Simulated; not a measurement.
# What a change does: single-point calculation on SnO

System: SnO (P1, 4 atoms in the cell).
Method of run A: DFT r2SCAN, scalar-relativistic, plane waves, PAW, no spin polarisation.

The structure derives from a Materials Project entry. Text and figures count atoms from 1; the logs count them from 0 in places.

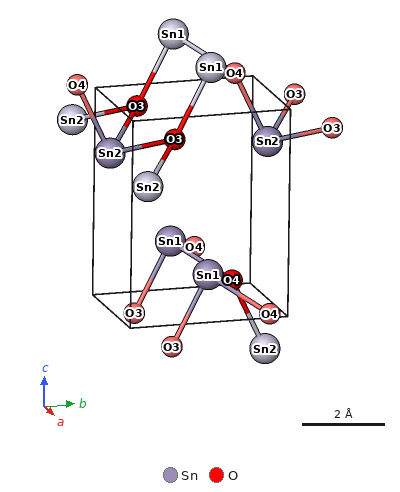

**Figure 1.** The structure (ball-and-stick view of the cell of the calculation, set on other vectors, seen slightly off an axis; neighbours outside the cell are drawn fainter; atoms are numbered from 1 in the order of the input).

**Input, run A**
```yaml
crystal:
  lattice:
    - [3.4917702208, 0.0804322825, -0.0532063865]
    - [0.1360299421, 5.3239080556, -0.0446485267]
    - [-0.0669554196, -0.0332219396, 3.9862750808]
  atoms:
    - { symbol: Sn, position: [0.0009847205, 0.2310928173, 0.5096878104] }
    - { symbol: Sn, position: [0.4699251974, 0.7601359273, 0.0141900323] }
    - { symbol: O, position: [0.0237450187, 0.9002488736, 0.7390723372] }
    - { symbol: O, position: [0.5053450633, 0.1085223818, 0.2370518201] }
basis:
  ecutwfc: 300.0
kpoints:
  mp_grid: { grid: [4, 4, 4] }
hamiltonian:
  xc: r2scan
scf:
  occupations: { method: gaussian, width: 0.05 }
output:
  forces: true
  stress: true
  eigenvalues: true
```

Command:
```bash
dft run input.yaml --threads 1 --pin off --max-ram 2560MiB --backend cpu --events-out ev --progress --plain --runs-dir out
```

Hardware: 1 thread of Intel Xeon (Sapphire Rapids), 32 GiB of memory available, shared host.

**Output, shortened to warnings, some set-up lines, iterations and results (run A)**
```
Warning: basis.ecutwfc = 300 eV is below the records' recommended 500 eV, and the density's cutoff is lower with it unless basis.ecutrho_ratio is high enough to keep the records' density cutoff: compare with a run at a higher cutoff
Basis set: ecut = 300 eV, 885 PW (Γ), exchange–correlation on 80×128×96 points (64 copies of the dense FFT grid, shifted against one another)
Symmetry: 1 space group operations
k-points: 36 of 64 (time reversal used)
Initial density: superposition of atomic densities (neutral atoms: chi_scale 0, normalization atom), corrected by the library's trained network
[...]
SCF iter   1: F=—  HF=-13213.016443 eV  |F-HF|=—  |Δ(HF+E_count)|=         —  Δρ=1.43e-2  dr2=4.41e-2  dr2_τ=1.25e-1  ethr=1.77e-3  ⟨swp⟩=6.1  Hψ=3919  notcnv=0
SCF iter   2: F=—  HF=-13213.095758 eV  |F-HF|=—  |Δ(HF+E_count)|=   7.93e-2  Δρ=7.72e-3  dr2=2.25e-2  dr2_τ=3.36e-3  ethr=1.10e-4  ⟨swp⟩=2.0  Hψ=1584  notcnv=0
SCF iter   3: F=—  HF=-13213.096858 eV  |F-HF|=—  |Δ(HF+E_count)|=   1.10e-3  Δρ=4.45e-3  dr2=8.92e-3  dr2_τ=1.84e-3  ethr=5.62e-5  ⟨swp⟩=2.0  Hψ=1314  notcnv=0
SCF iter   4: F=—  HF=-13213.095047 eV  |F-HF|=—  |Δ(HF+E_count)|=   1.81e-3  Δρ=8.45e-4  dr2=5.11e-4  dr2_τ=3.49e-5  ethr=2.23e-5  ⟨swp⟩=2.0  Hψ=1118  notcnv=0
SCF iter   5: F=—  HF=-13213.095007 eV  |F-HF|=—  |Δ(HF+E_count)|=   4.03e-5  Δρ=1.50e-4  dr2=1.73e-5  dr2_τ=8.27e-7  ethr=1.28e-6  ⟨swp⟩=2.0  Hψ=1162  notcnv=0
SCF iter   6: F=—  HF=-13213.095012 eV  |F-HF|=—  |Δ(HF+E_count)|=   5.68e-6  Δρ=1.11e-4  dr2=8.47e-6  dr2_τ=8.81e-7  ethr=4.32e-8  ⟨swp⟩=2.0  Hψ=1199  notcnv=0
SCF iter   7: F=—  HF=-13213.095011 eV  |F-HF|=—  |Δ(HF+E_count)|=   1.53e-6  Δρ=2.18e-5  dr2=3.98e-7  dr2_τ=3.08e-8  ethr=2.12e-8  ⟨swp⟩=2.0  Hψ=1114  notcnv=0
SCF iter   8: F=-13213.095011 eV  HF=-13213.095011 eV  |F-HF|=1.14e-8  |Δ(HF+E_count)|=   2.56e-8  Δρ=4.43e-6  dr2=1.22e-8  dr2_τ=5.72e-10  ethr=2.50e-10  ⟨swp⟩=5.6  Hψ=3348  …
SCF 1 converged in 8 iterations: F = -13213.095011 eV  dr2 = 1.22e-8
SCF converged after 8 iterations
Free energy (F): -13213.095011 eV
Harris-Foulkes:  -13213.095011 eV  (|F-HF|=1.14e-8)
Internal energy: -13213.095011 eV  (E = F + TS)
E sigma→0 (E₀):  -13213.095011 eV
Fermi energy:    9.475656 eV
--- Per-component energies (eV) ---
  E_band       = -245.071781
  E_kinetic    = 733.699016
  E_local      = -2819.611871  (includes V_loc(G=0)·N_el)
  E_nonlocal   = 24.597700
  E_hartree    = 1506.014226
  E_xc         = -898.539923
  E_vxc        = -423.206101  (∫ρ·V_xc dr)
  E_paw        = -8636.911498  (= ΣΔE_a)
  E_vpaw       = -799.567603  (= ΣTr[D̂ρ^β])
  E_aug_tail   = 0.019030  (compensation charges beyond the density's cutoff)
  E_vtau       = 26.968463  (kinetic-family band-sum trace: ∫τ·v_τ [+ j·A + Jᵃ·Aᵃ] dr)
  E_ewald      = -3123.768449
  E_core_change = 1.406758  (= ΣΔE_core)
  E_smearing   = -0.000000  (= −TS)
  E_closure    = 0.000000  (closes the sum)
  Σ components = -13213.095011   (vs F -13213.095011, Δ=0.00e0)
--- Forces (eV/Å), atoms counted from 1 ---
  atom   1  Sn    -0.02739479     1.41138257    -0.37229396
  atom   2  Sn     1.28368196    -0.81676128     0.13222233
  atom   3  O     -1.08294747    -0.78401465    -0.00220865
  atom   4  O     -0.17335296     0.18938199     0.24224356
  max |Σ_I F_I| component: 3.67e-5 eV/Å
--- Stress (GPa, compression-positive) ---
       -0.241089      -2.813915       3.316440
       -2.813914      10.618910      -1.166853
        3.316439      -1.166854       4.523635
  P = ⅓ Tr σ = 4.9672 GPa (49.672 kbar)
```

For run B the input was changed thus:
```diff
-    - [3.4917702208, 0.0804322825, -0.0532063865]
-    - [0.1360299421, 5.3239080556, -0.0446485267]
-    - [-0.0669554196, -0.0332219396, 3.9862750808]
+    - [3.3244273383, -0.0059635788, -0.027007408]
+    - [-0.010085817, 5.6017423498, 0.0119712765]
+    - [-0.0339863775, 0.0089075509, 4.2384267554]
-    - { symbol: Sn, position: [0.0009847205, 0.2310928173, 0.5096878104] }
-    - { symbol: Sn, position: [0.4699251974, 0.7601359273, 0.0141900323] }
-    - { symbol: O, position: [0.0237450187, 0.9002488736, 0.7390723372] }
-    - { symbol: O, position: [0.5053450633, 0.1085223818, 0.2370518201] }
+    - { symbol: Sn, position: [0.0010170204, 0.2368313859, 0.5153849873] }
+    - { symbol: Sn, position: [0.5079213182, 0.7645985777, 0.009803747] }
+    - { symbol: O, position: [-0.0066532812, 0.8930907562, 0.7510624727] }
+    - { symbol: O, position: [0.4977149426, 0.1054792802, 0.223750793] }
```

Predict how the results change.

With the same functional and potentials, run B lies 72.5 meV per atom lower. The gap on the mesh goes from 1.53 to 1.74 eV. The pressure goes from 4.97 to −2.58 GPa. The largest force goes from 1.527 to 1.147 eV/Å. The volume per atom goes from 18.51 to 19.73 Å³. The number of SCF iterations is the same. The plane waves at Γ go from 885 to 919.

**Output, shortened to warnings, some set-up lines, iterations and results (run B)**
```
Warning: basis.ecutwfc = 300 eV is below the records' recommended 500 eV, and the density's cutoff is lower with it unless basis.ecutrho_ratio is high enough to keep the records' density cutoff: compare with a run at a higher cutoff
Basis set: ecut = 300 eV, 919 PW (Γ), exchange–correlation on 80×128×96 points (64 copies of the dense FFT grid, shifted against one another)
Symmetry: 1 space group operations
k-points: 36 of 64 (time reversal used)
Initial density: superposition of atomic densities (neutral atoms: chi_scale 0, normalization atom), corrected by the library's trained network
[...]
SCF iter   1: F=—  HF=-13213.314778 eV  |F-HF|=—  |Δ(HF+E_count)|=         —  Δρ=1.43e-2  dr2=4.61e-2  dr2_τ=9.89e-2  ethr=1.77e-3  ⟨swp⟩=6.1  Hψ=3928  notcnv=0
SCF iter   2: F=—  HF=-13213.386106 eV  |F-HF|=—  |Δ(HF+E_count)|=   7.13e-2  Δρ=7.48e-3  dr2=2.35e-2  dr2_τ=3.48e-3  ethr=1.15e-4  ⟨swp⟩=2.0  Hψ=1581  notcnv=0
SCF iter   3: F=—  HF=-13213.385833 eV  |F-HF|=—  |Δ(HF+E_count)|=   2.72e-4  Δρ=3.87e-3  dr2=5.31e-3  dr2_τ=1.38e-3  ethr=5.86e-5  ⟨swp⟩=2.0  Hψ=1270  notcnv=0
SCF iter   4: F=—  HF=-13213.385144 eV  |F-HF|=—  |Δ(HF+E_count)|=   6.90e-4  Δρ=6.77e-4  dr2=3.71e-4  dr2_τ=2.53e-5  ethr=1.33e-5  ⟨swp⟩=2.1  Hψ=1069  notcnv=0
SCF iter   5: F=—  HF=-13213.385121 eV  |F-HF|=—  |Δ(HF+E_count)|=   2.31e-5  Δρ=2.31e-4  dr2=3.77e-5  dr2_τ=4.49e-6  ethr=9.29e-7  ⟨swp⟩=2.0  Hψ=1149  notcnv=0
SCF iter   6: F=—  HF=-13213.385117 eV  |F-HF|=—  |Δ(HF+E_count)|=   3.52e-6  Δρ=1.14e-4  dr2=1.02e-5  dr2_τ=9.56e-7  ethr=9.44e-8  ⟨swp⟩=2.0  Hψ=1214  notcnv=0
SCF iter   7: F=—  HF=-13213.385117 eV  |F-HF|=—  |Δ(HF+E_count)|=   2.39e-7  Δρ=2.91e-5  dr2=7.48e-7  dr2_τ=1.67e-8  ethr=2.56e-8  ⟨swp⟩=2.0  Hψ=1047  notcnv=0
SCF iter   8: F=-13213.385117 eV  HF=-13213.385117 eV  |F-HF|=1.05e-8  |Δ(HF+E_count)|=   4.60e-8  Δρ=3.45e-6  dr2=9.13e-9  dr2_τ=5.72e-10  ethr=2.50e-10  ⟨swp⟩=4.0  Hψ=3677  …
SCF 1 converged in 8 iterations: F = -13213.385117 eV  dr2 = 9.13e-9
SCF converged after 8 iterations
Free energy (F): -13213.385117 eV
Harris-Foulkes:  -13213.385117 eV  (|F-HF|=1.05e-8)
Internal energy: -13213.385117 eV  (E = F + TS)
E sigma→0 (E₀):  -13213.385117 eV
Fermi energy:    8.195451 eV
--- Per-component energies (eV) ---
  E_band       = -276.042016
  E_kinetic    = 729.101545
  E_local      = -2962.518661  (includes V_loc(G=0)·N_el)
  E_nonlocal   = 23.876233
  E_hartree    = 1563.184791
  E_xc         = -897.188427
  E_vxc        = -421.485052  (∫ρ·V_xc dr)
  E_paw        = -8636.032399  (= ΣΔE_a)
  E_vpaw       = -798.438827  (= ΣTr[D̂ρ^β])
  E_aug_tail   = 0.018344  (compensation charges beyond the density's cutoff)
  E_vtau       = 27.032984  (kinetic-family band-sum trace: ∫τ·v_τ [+ j·A + Jᵃ·Aᵃ] dr)
  E_ewald      = -3035.233300
  E_core_change = 1.406758  (= ΣΔE_core)
  E_smearing   = -0.000000  (= −TS)
  E_closure    = -0.000000  (closes the sum)
  Σ components = -13213.385117   (vs F -13213.385117, Δ=0.00e0)
--- Forces (eV/Å), atoms counted from 1 ---
  atom   1  Sn    -0.00058215    -0.96832726    -0.61431584
  atom   2  Sn    -0.28135099     0.34224131     0.16045955
  atom   3  O      0.27438340     0.35405167    -0.41066910
  atom   4  O      0.00752320     0.27200653     0.86449951
  max |Σ_I F_I| component: 2.77e-5 eV/Å
--- Stress (GPa, compression-positive) ---
       -2.902547       0.448969      -0.132479
        0.448968      -2.302714      -0.469631
       -0.132481      -0.469632      -2.521978
  P = ⅓ Tr σ = -2.5757 GPa (-25.757 kbar)
```

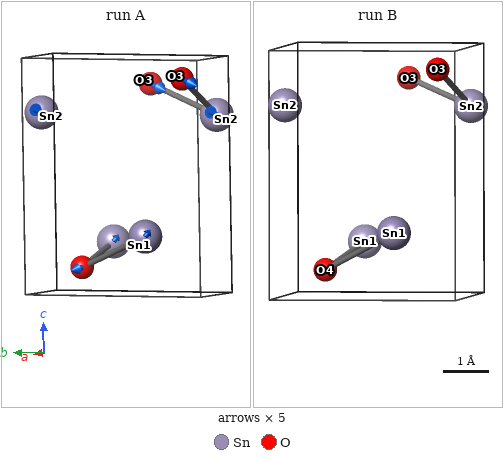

**Figure 2.** The two input geometries at one scale (ball-and-stick view of the cell of the calculation, set on other vectors, seen at an oblique angle). The blue arrows on the first give the shifts of the atoms relative to the cell, with their mean removed, magnified 5 times. The atom that moves furthest relative to the cell is Sn2 (0.13 Å). By element the largest moves are Sn 0.13 Å, O 0.12 Å. (The mean shift of all atoms is removed.) Cell: a 3.493 → 3.325 Å (−4.8 %), b 3.987 → 4.239 Å (+6.3 %), c 5.326 → 5.602 Å (+5.2 %), α 89.0° → 90.2°, β 87.2° → 90.2°, γ 88.2° → 89.1°. Volume +6.6 %. Among the contacts that change: Sn2–O3 2.410 → 2.090 Å, Sn1–O3 1.996 → 2.166 Å, Sn2–O4 2.051 → 2.118 Å, Sn1–O4 2.138 → 2.191 Å.

**The two runs side by side**

```csv
quantity,run A,run B
outcome,converged,converged
free energy per atom (eV),−3303.2738,−3303.3463
gap on the mesh (eV),1.53,1.74
pressure (GPa),4.97,−2.58
volume per atom (Å³),18.51,19.73
largest force (eV/Å),1.527,1.147
SCF iterations,8,8
irreducible k-points,36,36
plane waves at Γ,885,919
wall time (shared host),4.5 s,4.6 s
```

For both runs: Warnings: the cutoff is below the recommended one.
